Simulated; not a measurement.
# Molecular dynamics of C$_{2}$H$_{3}$ClF$_{2}$O (part 1 of 3)

C$_{2}$H$_{3}$ClF$_{2}$O, SMILES COC(F)(F)Cl, computed with RKS r2SCAN-d3bj/def2-SVP.

The geometry comes from this level: PBE0-D4/def2-TZVP.

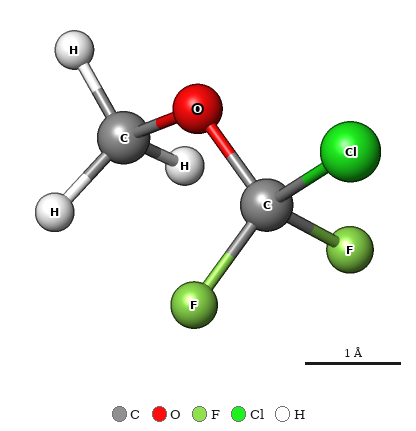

*The starting structure (ball-and-stick view, seen at a tilt).*

Bond lengths as drawn: C–Cl 1.76 Å, C–F 1.35 Å, C–H 1.09 Å and C–O 1.34 to 1.43 Å.

The input
```yaml
crystal:
  periodic: [false, false, false]
  atoms:
    - {symbol: C, position_ang: [0.591610, -1.100694, -0.054624]}
    - {symbol: O, position_ang: [0.151967, -0.007475, 0.756451]}
    - {symbol: C, position_ang: [-0.493587, 0.963857, 0.104753]}
    - {symbol: F, position_ang: [-1.599467, 0.511555, -0.515104]}
    - {symbol: F, position_ang: [0.263411, 1.517833, -0.860569]}
    - {symbol: Cl, position_ang: [-0.952098, 2.209348, 1.260013]}
    - {symbol: H, position_ang: [-0.257973, -1.598928, -0.523645]}
    - {symbol: H, position_ang: [1.088622, -1.783238, 0.629702]}
    - {symbol: H, position_ang: [1.296016, -0.758558, -0.814077]}
basis:
  gaussian: {orbitals: def2-SVP}
hamiltonian: {xc: {name: r2SCAN}, dispersion: d3bj}
md: {timestep: 0.5 fs, n_steps: 50, ensemble: nvt_nose_hoover, temperature: 300, initial_velocities: maxwell_boltzmann, seed: 135}
```

Run as:
```bash
dft run in.yaml --threads 4 --pin off --events-out ev --progress --plain --max-ram 10444MiB
```

The program's output
```
Warning: the engine holds no damping parameters fitted to this dispersion correction and functional, so the run takes those fitted to r2scan beside the three-body term, which d3bj leaves out (hamiltonian.dispersion, under Limitations)
Functional definition: r2SCAN
  name "r2SCAN"
  cite "Furness, Kaplan, Ning, Perdew & Sun, J. Phys. Chem. Lett. 11, 8208 (2020) doi:10.1021/acs.jpclett.0c02405"
  cite "Furness, Kaplan, Ning, Perdew & Sun, J. Phys. Chem. Lett. 11, 9248 (2020) doi:10.1021/acs.jpclett.0c03077"
  parent r2scan
  parameter k0 = 0.174
  parameter k1 = 0.065
  parameter a1 = 4.9479
  exchange = r2scan_x(k0 = k0, k1 = k1, a1 = a1)
  correlation = r2scan_c
1124 factors; their error is unknown
mean field evaluation 1: about -22105.4279 eV, gradient 4.8e1 eV
mean field evaluation 2: about -22100.8701 eV, gradient 7.0e1 eV
mean field evaluation 4: about -22109.6845 eV, gradient 2.8e0 eV
mean field evaluation 8: about -22109.6344 eV, gradient 1.8e-1 eV
mean field evaluation 16: about -22109.6345 eV, gradient 3.1e-5 eV
mean field -22109.63446626 eV, -812.5140801865 hartree, gradient 3.1e-5 eV, S^2 0.000000; 0 other end points of the search recorded, 0 dependent functions left out
the calculation of the forces begins
reference -22109.63447260 eV, -812.5140804195 hartree; 29, 29 occupied and 74, 74 virtual orbitals, 1124 factors
md step     0: t =     0.00 fs  T =   300.0 K  F+E_penalty+E_count = -22109.67935682 eV  E_kin = 0.271446 eV  conserved = -22109.40791082 eV  (28 SCF iters)
these checks for a lower state are left out or cut short: starts, cluster_reference, orbital_swaps, neighbouring_geometries, increment
1124 factors; their error is unknown
mean field -22109.62874468 eV, -812.5138699225 hartree, gradient 1.4e-5 eV, S^2 0.000000; 0 other end points of the search recorded, 0 dependent functions left out
the calculation of the forces begins
reference -22109.62875102 eV, -812.5138701553 hartree; 29, 29 occupied and 74, 74 virtual orbitals, 1124 factors
md step     1: t =     0.50 fs  T =   293.8 K  F+E_penalty+E_count = -22109.67364680 eV  E_kin = 0.265839 eV  conserved = -22109.40780744 eV  (31 SCF iters)
[... from here on the SCF iterations and repeated set-up lines of each step are left out, up to the last step ...]
md step     2: t =     1.00 fs  T =   281.3 K  F+E_penalty+E_count = -22109.66216698 eV  E_kin = 0.254531 eV  conserved = -22109.40763633 eV  (31 SCF iters)
md step     3: t =     1.50 fs  T =   265.5 K  F+E_penalty+E_count = -22109.64764225 eV  E_kin = 0.240187 eV  conserved = -22109.40745696 eV  (31 SCF iters)
md step     4: t =     2.00 fs  T =   249.3 K  F+E_penalty+E_count = -22109.63290510 eV  E_kin = 0.225575 eV  conserved = -22109.40733441 eV  (31 SCF iters)
md step     5: t =     2.50 fs  T =   235.0 K  F+E_penalty+E_count = -22109.61990107 eV  E_kin = 0.212603 eV  conserved = -22109.40730576 eV  (31 SCF iters)
md step     6: t =     3.00 fs  T =   223.0 K  F+E_penalty+E_count = -22109.60912388 eV  E_kin = 0.201777 eV  conserved = -22109.40736074 eV  (31 SCF iters)
md step     7: t =     3.50 fs  T =   212.6 K  F+E_penalty+E_count = -22109.59976111 eV  E_kin = 0.192332 eV  conserved = -22109.40745151 eV  (32 SCF iters)
md step     8: t =     4.00 fs  T =   202.2 K  F+E_penalty+E_count = -22109.59041399 eV  E_kin = 0.182925 eV  conserved = -22109.40752165 eV  (32 SCF iters)
md step     9: t =     4.50 fs  T =   190.6 K  F+E_penalty+E_count = -22109.57996338 eV  E_kin = 0.172475 eV  conserved = -22109.40753401 eV  (32 SCF iters)
md step    10: t =     5.00 fs  T =   177.7 K  F+E_penalty+E_count = -22109.56816198 eV  E_kin = 0.160742 eV  conserved = -22109.40748150 eV  (32 SCF iters)
md step    11: t =     5.50 fs  T =   164.1 K  F+E_penalty+E_count = -22109.55577190 eV  E_kin = 0.148468 eV  conserved = -22109.40738221 eV  (32 SCF iters)
md step    12: t =     6.00 fs  T =   151.6 K  F+E_penalty+E_count = -22109.54431233 eV  E_kin = 0.137145 eV  conserved = -22109.40726513 eV  (32 SCF iters)
md step    13: t =     6.50 fs  T =   142.1 K  F+E_penalty+E_count = -22109.53561050 eV  E_kin = 0.128569 eV  conserved = -22109.40716019 eV  (32 SCF iters)
md step    14: t =     7.00 fs  T =   137.5 K  F+E_penalty+E_count = -22109.53132465 eV  E_kin = 0.124375 eV  conserved = -22109.40709198 eV  (32 SCF iters)
md step    15: t =     7.50 fs  T =   138.8 K  F+E_penalty+E_count = -22109.53253919 eV  E_kin = 0.125630 eV  conserved = -22109.40707834 eV  (32 SCF iters)
md step    16: t =     8.00 fs  T =   146.5 K  F+E_penalty+E_count = -22109.53946727 eV  E_kin = 0.132537 eV  conserved = -22109.40712952 eV  (32 SCF iters)
md step    17: t =     8.50 fs  T =   159.5 K  F+E_penalty+E_count = -22109.55128315 eV  E_kin = 0.144274 eV  conserved = -22109.40724549 eV  (29 SCF iters)
md step    18: t =     9.00 fs  T =   175.7 K  F+E_penalty+E_count = -22109.56613078 eV  E_kin = 0.159000 eV  conserved = -22109.40741068 eV  (32 SCF iters)
md step    19: t =     9.50 fs  T =   192.4 K  F+E_penalty+E_count = -22109.58137886 eV  E_kin = 0.174118 eV  conserved = -22109.40759217 eV  (31 SCF iters)
md step    20: t =    10.00 fs  T =   206.5 K  F+E_penalty+E_count = -22109.59415284 eV  E_kin = 0.186801 eV  conserved = -22109.40774267 eV  (31 SCF iters)
md step    21: t =    10.50 fs  T =   215.2 K  F+E_penalty+E_count = -22109.60207258 eV  E_kin = 0.194713 eV  conserved = -22109.40781549 eV  (31 SCF iters)
md step    22: t =    11.00 fs  T =   217.4 K  F+E_penalty+E_count = -22109.60396720 eV  E_kin = 0.196708 eV  conserved = -22109.40778541 eV  (30 SCF iters)
md step    23: t =    11.50 fs  T =   213.5 K  F+E_penalty+E_count = -22109.60025205 eV  E_kin = 0.193185 eV  conserved = -22109.40766555 eV  (31 SCF iters)
md step    24: t =    12.00 fs  T =   205.4 K  F+E_penalty+E_count = -22109.59272033 eV  E_kin = 0.185885 eV  conserved = -22109.40750786 eV  (31 SCF iters)
md step    25: t =    12.50 fs  T =   195.8 K  F+E_penalty+E_count = -22109.58375513 eV  E_kin = 0.177119 eV  conserved = -22109.40738088 eV  (32 SCF iters)
md step    26: t =    13.00 fs  T =   186.5 K  F+E_penalty+E_count = -22109.57529932 eV  E_kin = 0.168783 eV  conserved = -22109.40733400 eV  (31 SCF iters)
md step    27: t =    13.50 fs  T =   178.6 K  F+E_penalty+E_count = -22109.56810345 eV  E_kin = 0.161621 eV  conserved = -22109.40737324 eV  (31 SCF iters)
md step    28: t =    14.00 fs  T =   171.4 K  F+E_penalty+E_count = -22109.56162360 eV  E_kin = 0.155126 eV  conserved = -22109.40746123 eV  (32 SCF iters)
md step    29: t =    14.50 fs  T =   163.6 K  F+E_penalty+E_count = -22109.55456884 eV  E_kin = 0.148063 eV  conserved = -22109.40754151 eV  (32 SCF iters)
md step    30: t =    15.00 fs  T =   153.9 K  F+E_penalty+E_count = -22109.54574757 eV  E_kin = 0.139288 eV  conserved = -22109.40756812 eV  (32 SCF iters)
md step    31: t =    15.50 fs  T =   141.9 K  F+E_penalty+E_count = -22109.53477432 eV  E_kin = 0.128431 eV  conserved = -22109.40752303 eV  (32 SCF iters)
md step    32: t =    16.00 fs  T =   128.4 K  F+E_penalty+E_count = -22109.52236454 eV  E_kin = 0.116196 eV  conserved = -22109.40741650 eV  (32 SCF iters)
md step    33: t =    16.50 fs  T =   115.2 K  F+E_penalty+E_count = -22109.51019515 eV  E_kin = 0.104230 eV  conserved = -22109.40727676 eV  (32 SCF iters)
md step    34: t =    17.00 fs  T =   104.7 K  F+E_penalty+E_count = -22109.50047493 eV  E_kin = 0.094710 eV  conserved = -22109.40713831 eV  (32 SCF iters)
md step    35: t =    17.50 fs  T =    99.2 K  F+E_penalty+E_count = -22109.49540254 eV  E_kin = 0.089802 eV  conserved = -22109.40703327 eV  (32 SCF iters)
md step    36: t =    18.00 fs  T =   100.7 K  F+E_penalty+E_count = -22109.49664703 eV  E_kin = 0.091155 eV  conserved = -22109.40698752 eV  (29 SCF iters)
md step    37: t =    18.50 fs  T =   109.9 K  F+E_penalty+E_count = -22109.50492777 eV  E_kin = 0.099473 eV  conserved = -22109.40701796 eV  (32 SCF iters)
md step    38: t =    19.00 fs  T =   126.3 K  F+E_penalty+E_count = -22109.51974647 eV  E_kin = 0.114261 eV  conserved = -22109.40712896 eV  (31 SCF iters)
md step    39: t =    19.50 fs  T =   147.8 K  F+E_penalty+E_count = -22109.53933021 eV  E_kin = 0.133763 eV  conserved = -22109.40730788 eV  (32 SCF iters)
md step    40: t =    20.00 fs  T =   171.5 K  F+E_penalty+E_count = -22109.56085205 eV  E_kin = 0.155187 eV  conserved = -22109.40752203 eV  (32 SCF iters)
md step    41: t =    20.50 fs  T =   193.7 K  F+E_penalty+E_count = -22109.58096674 eV  E_kin = 0.175239 eV  conserved = -22109.40772122 eV  (32 SCF iters)
md step    42: t =    21.00 fs  T =   211.0 K  F+E_penalty+E_count = -22109.59660782 eV  E_kin = 0.190907 eV  conserved = -22109.40784931 eV  (32 SCF iters)
md step    43: t =    21.50 fs  T =   221.4 K  F+E_penalty+E_count = -22109.60585514 eV  E_kin = 0.200307 eV  conserved = -22109.40786498 eV  (32 SCF iters)
md step    44: t =    22.00 fs  T =   224.7 K  F+E_penalty+E_count = -22109.60855638 eV  E_kin = 0.203287 eV  conserved = -22109.40776298 eV  (31 SCF iters)
md step    45: t =    22.50 fs  T =   222.7 K  F+E_penalty+E_count = -22109.60637781 eV  E_kin = 0.201466 eV  conserved = -22109.40758492 eV  (32 SCF iters)
md step    46: t =    23.00 fs  T =   218.4 K  F+E_penalty+E_count = -22109.60213451 eV  E_kin = 0.197580 eV  conserved = -22109.40740850 eV  (32 SCF iters)
md step    47: t =    23.50 fs  T =   214.8 K  F+E_penalty+E_count = -22109.59859264 eV  E_kin = 0.194315 eV  conserved = -22109.40731156 eV  (32 SCF iters)
md step    48: t =    24.00 fs  T =   213.5 K  F+E_penalty+E_count = -22109.59727880 eV  E_kin = 0.193161 eV  conserved = -22109.40733234 eV  (31 SCF iters)
md step    49: t =    24.50 fs  T =   214.2 K  F+E_penalty+E_count = -22109.59789252 eV  E_kin = 0.193840 eV  conserved = -22109.40745036 eV  (31 SCF iters)
these checks for a lower state are left out or cut short: starts, cluster_reference, orbital_swaps, neighbouring_geometries, increment
1124 factors; their error is unknown
mean field -22109.55366471 eV, -812.5111107845 hartree, gradient 1.4e-5 eV, S^2 0.000000; 0 other end points of the search recorded, 0 dependent functions left out
the calculation of the forces begins
reference -22109.55367117 eV, -812.5111110216 hartree; 29, 29 occupied and 74, 74 virtual orbitals, 1124 factors
1124 factors; their error is unknown
mean field evaluation 416: about -22109.5537 eV, gradient 3.9e-2 eV
mean field -22109.55366471 eV, -812.5111107845 hartree, gradient 1.4e-5 eV, S^2 0.000000; 1 other end points of the search recorded, 0 dependent functions left out
the calculation of the forces begins
reference -22109.55367117 eV, -812.5111110216 hartree; 29, 29 occupied and 74, 74 virtual orbitals, 1124 factors
md step    50: t =    25.00 fs  T =   215.1 K  F+E_penalty+E_count = -22109.59860607 eV  E_kin = 0.194590 eV  conserved = -22109.40760149 eV  (29 SCF iters)
```

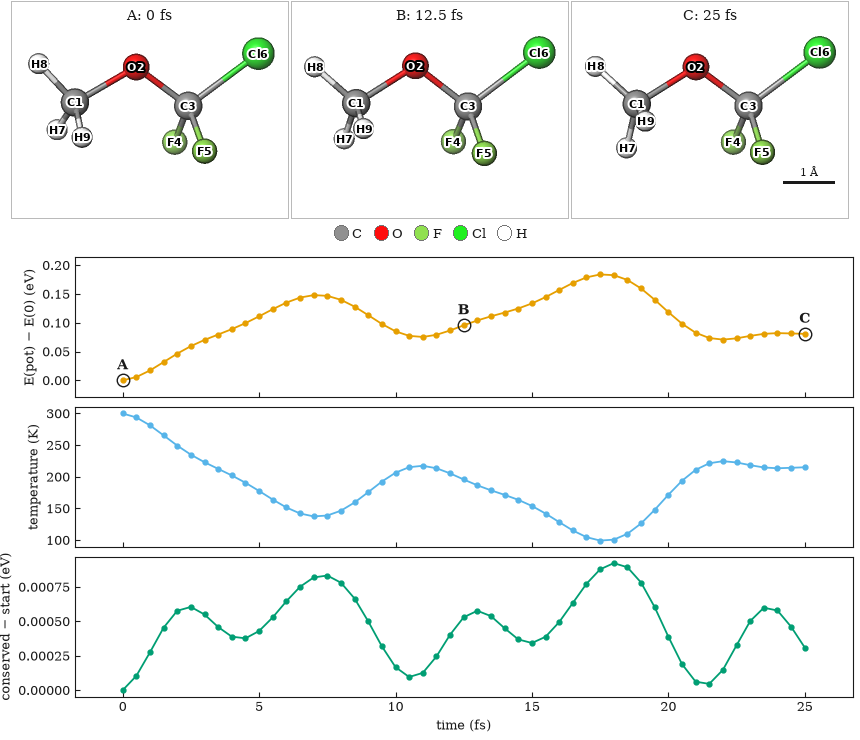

*Frames of the molecular dynamics (ball-and-stick, seen at a tilt) above the curves, on which the letters mark them.*

The trajectory kept here has 51 frames over 25 fs. The temperature starts at 300 K, ranges from 99 to 300 K and averages 171 K over the second half. The potential energy ends 0.081 eV above its first value. The conserved quantity stays within 0.00092 eV. After an unweighted best fit of the last frame on the first, the root-mean-square displacement is 0.21 Å, and H7 has moved furthest (0.33 Å).

```
Total energy: -22109.59861252 eV, -812.5127625858 hartree
Atom 0 at     0.643715    -1.052632    -0.085448 Å, force    -0.214546    -0.298226     1.110375 eV/Å
Atom 1 at     0.094640    -0.024596     0.765564 Å, force     0.311605    -0.073647     0.009803 eV/Å
Atom 2 at    -0.499613     0.965369     0.107366 Å, force    -0.509043    -0.368253    -0.128123 eV/Å
Atom 3 at    -1.607939     0.479461    -0.512212 Å, force    -0.209230     0.517518     0.013438 eV/Å
Atom 4 at     0.260369     1.472057    -0.887827 Å, force     0.044642     0.181692     0.245622 eV/Å
Atom 5 at    -0.940723     2.235549     1.281334 Å, force     0.042768    -0.163537    -0.390816 eV/Å
Atom 6 at    -0.020975    -1.335832    -0.897651 Å, force    -0.537341    -0.023819    -0.181000 eV/Å
Atom 7 at     0.770464    -1.912883     0.609777 Å, force     0.302943     0.374875    -0.580699 eV/Å
Atom 8 at     1.555001    -0.664742    -0.519231 Å, force     0.768201    -0.146603    -0.098599 eV/Å
Dipole moment:     0.246855    -0.397072    -0.125479 e Å
```

Trajectory as extended XYZ (Å, eV, eV/Å), 51 frames, from step=0 to step=50
```
9
Properties=species:S:1:pos:R:3:forces:R:3 step=0 time_fs=0.0 energy=-22109.67936 temperature=300.0
C     0.5916   -1.1007   -0.0546   -0.0343   0.1186   0.1605
O     0.1520   -0.0075    0.7565    0.0309  -0.0184   0.1123
C    -0.4936    0.9639    0.1048    0.0118  -0.0124   0.0278
F    -1.5995    0.5116   -0.5151   -0.2047  -0.1509  -0.1289
F     0.2634    1.5178   -0.8606    0.1909   0.0629  -0.2023
Cl   -0.9521    2.2093    1.2600   -0.0856   0.2444   0.2503
H    -0.2580   -1.5989   -0.5236   -0.2593  -0.1370  -0.1495
H     1.0886   -1.7832    0.6297    0.1493  -0.2191   0.1651
H     1.2960   -0.7586   -0.8141    0.2009   0.1119  -0.2353
9
Properties=species:S:1:pos:R:3:forces:R:3 step=1 time_fs=0.5 energy=-22109.67365 temperature=293.8
C     0.5940   -1.0987   -0.0554   -0.1634  -0.0220   0.4831
O     0.1502   -0.0097    0.7582   -0.0184   0.1129   0.0487
C    -0.4945    0.9639    0.1029    0.0895  -0.0440   0.1264
F    -1.5995    0.5102   -0.5142   -0.2154  -0.1335  -0.1621
F     0.2646    1.5183   -0.8631    0.1359   0.0125  -0.1378
Cl   -0.9520    2.2100    1.2609   -0.0726   0.2176   0.2058
H    -0.2497   -1.5920   -0.5304   -0.4123  -0.1972  -0.2142
H     1.0725   -1.7934    0.6358    0.1808  -0.1070   0.0351
H     1.2871   -0.7514   -0.8106    0.4759   0.1608  -0.3851
9
Properties=species:S:1:pos:R:3:forces:R:3 step=2 time_fs=1.0 energy=-22109.66217 temperature=281.3
C     0.5963   -1.0968   -0.0560   -0.2881  -0.1833   0.7737
O     0.1485   -0.0119    0.7600   -0.0646   0.2378  -0.0148
C    -0.4953    0.9639    0.1011    0.1637  -0.0720   0.2210
F    -1.5995    0.5089   -0.5134   -0.2246  -0.1155  -0.1940
F     0.2659    1.5189   -0.8656    0.0804  -0.0377  -0.0728
Cl   -0.9519    2.2107    1.2618   -0.0596   0.1906   0.1613
H    -0.2424   -1.5856   -0.5376   -0.5302  -0.2382  -0.2614
H     1.0568   -1.8038    0.6419    0.2048   0.0201  -0.1080
H     1.2793   -0.7439   -0.8081    0.7182   0.1983  -0.5051
9
Properties=species:S:1:pos:R:3:forces:R:3 step=3 time_fs=1.5 energy=-22109.64764 temperature=265.5
C     0.5985   -1.0949   -0.0565   -0.4036  -0.3476   0.9919
O     0.1467   -0.0141    0.7618   -0.1064   0.3543  -0.0774
C    -0.4962    0.9639    0.0993    0.2332  -0.0958   0.3100
F    -1.5995    0.5075   -0.5125   -0.2319  -0.0969  -0.2242
F     0.2671    1.5194   -0.8682    0.0246  -0.0873  -0.0072
Cl   -0.9518    2.2114    1.2627   -0.0467   0.1635   0.1169
H    -0.2363   -1.5797   -0.5455   -0.6015  -0.2544  -0.2848
H     1.0416   -1.8141    0.6479    0.2273   0.1510  -0.2516
H     1.2732   -0.7359   -0.8067    0.9050   0.2133  -0.5737
9
Properties=species:S:1:pos:R:3:forces:R:3 step=4 time_fs=2.0 energy=-22109.63290 temperature=249.3
C     0.6007   -1.0930   -0.0568   -0.5043  -0.4965   1.1055
O     0.1450   -0.0162    0.7636   -0.1426   0.4610  -0.1388
C    -0.4970    0.9639    0.0975    0.2970  -0.1151   0.3921
F    -1.5996    0.5062   -0.5117   -0.2370  -0.0775  -0.2521
F     0.2683    1.5198   -0.8708   -0.0312  -0.1362   0.0590
Cl   -0.9517    2.2121    1.2636   -0.0339   0.1364   0.0730
H    -0.2318   -1.5745   -0.5540   -0.6199  -0.2431  -0.2805
H     1.0269   -1.8241    0.6532    0.2528   0.2745  -0.3840
H     1.2693   -0.7274   -0.8067    1.0191   0.1965  -0.5740
```

Run time: the run behind this (9 atoms in its input) took 1.8 min of wall time on 4 threads of Arm Neoverse V1. The host was shared with other jobs. The program was a development build.
